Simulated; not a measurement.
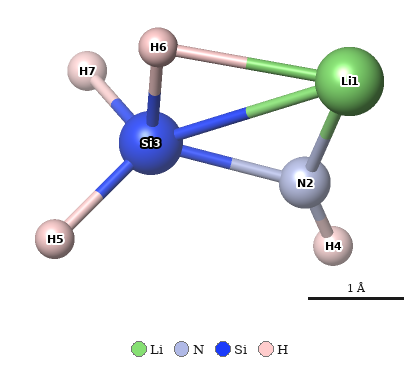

The structure (ball-and-stick view, seen at a tilt; atoms are numbered from 1 in the order of the input). Sticks mark near contacts. Bond lengths as drawn: H–Li 2.05 Å, H–N 1.01 Å, H–Si 1.50 to 1.54 Å, Li–N 1.76 Å, Li–Si 2.49 Å and N–Si 1.68 Å.

## LiSiNH₄: single-point calculation

System: LiSiNH₄.
Method: RKS PBE0-D4/def2-TZVPP.

The geometry comes from this level: PBE0-D4/def2-TZVP.

## The input
```yaml
crystal:
  periodic: [false, false, false]
  atoms:
    - {symbol: Li, position_ang: [-1.620405, -0.602682, 0.964569]}
    - {symbol: N, position_ang: [-0.434914, -1.024189, -0.262412]}
    - {symbol: Si, position_ang: [0.403464, 0.416735, -0.078975]}
    - {symbol: H, position_ang: [-0.121024, -1.707302, -0.932742]}
    - {symbol: H, position_ang: [0.428051, 1.424904, -1.188642]}
    - {symbol: H, position_ang: [-0.450543, 1.075440, 1.019538]}
    - {symbol: H, position_ang: [1.795373, 0.417092, 0.478662]}
basis:
  gaussian: {orbitals: def2-TZVPP}
hamiltonian: {xc: pbe0, dispersion: d4}
output: {orbitals: {seedname: orbitals}}
```

Machine: 2 threads of Intel Xeon @ 2.50GHz, 11 GiB of memory available, shared host.

Run as:
```bash
dft run in.yaml --threads 2 --pin off --events-out ev --progress --plain --max-ram 4352MiB
```

## What the program printed
```
Functional definition: PBE0
  name "PBE0"
  cite "Adamo & Barone, J. Chem. Phys. 110, 6158 (1999) doi:10.1063/1.478522"
  cite "Perdew, Burke & Ernzerhof, Phys. Rev. Lett. 77, 3865 (1996) doi:10.1103/PhysRevLett.77.3865"
  parent pbe
  parameter a = 0.25
  parameter kappa = 0.804
  parameter beta = 0.06672455060314922
  exchange = (1 - a)*pbe_x(kappa = kappa, mu = beta*pi^2/3) + a*exact_x
  correlation = pbe_c(beta = beta)
827 factors; their error is unknown
mean field evaluation 1: about -9623.2660 eV, gradient 7.2e1 eV
mean field evaluation 2: about -9561.9222 eV, gradient 1.3e2 eV
mean field evaluation 4: about -9633.3935 eV, gradient 5.9e0 eV
mean field evaluation 8: about -9633.4956 eV, gradient 1.8e-1 eV
mean field evaluation 16: about -9633.4956 eV, gradient 1.0e-5 eV
mean field -9633.49560349 eV, -354.0244336105 hartree, gradient 1.0e-5 eV, S^2 0.000000; 0 other end points of the search recorded, 0 dependent functions left out
reference -9633.49563889 eV, -354.0244349112 hartree; 14, 14 occupied and 134, 134 virtual orbitals, 827 factors
Total energy: -9633.58791810 eV, -354.0278261099 hartree
```

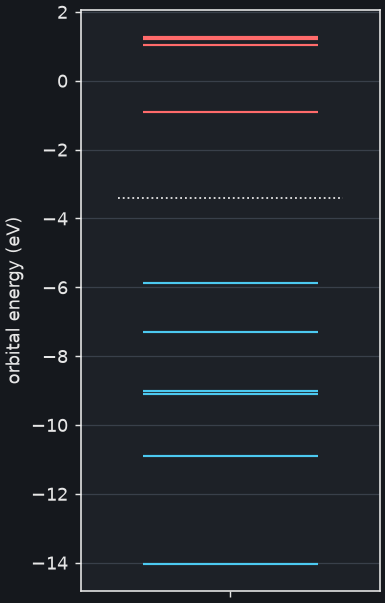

Orbital energies near the frontier; the dotted line parts filled from empty levels, and levels within 0.02 eV of each other stand side by side. Highest filled −5.88 eV, lowest empty −0.92 eV, 4.96 eV apart.

## Results in brief

- outcome: converged
- total energy: −9633.5879 eV
- mean-field energy: −9633.4956 eV
- dispersion energy: −0.0923 eV
- SCF solution under orbital rotations: stable
- HOMO: −5.88 eV
- LUMO: −0.92 eV
- wall time: 2.7 s (CPU time 5 s)
- peak memory: 0.26 GiB
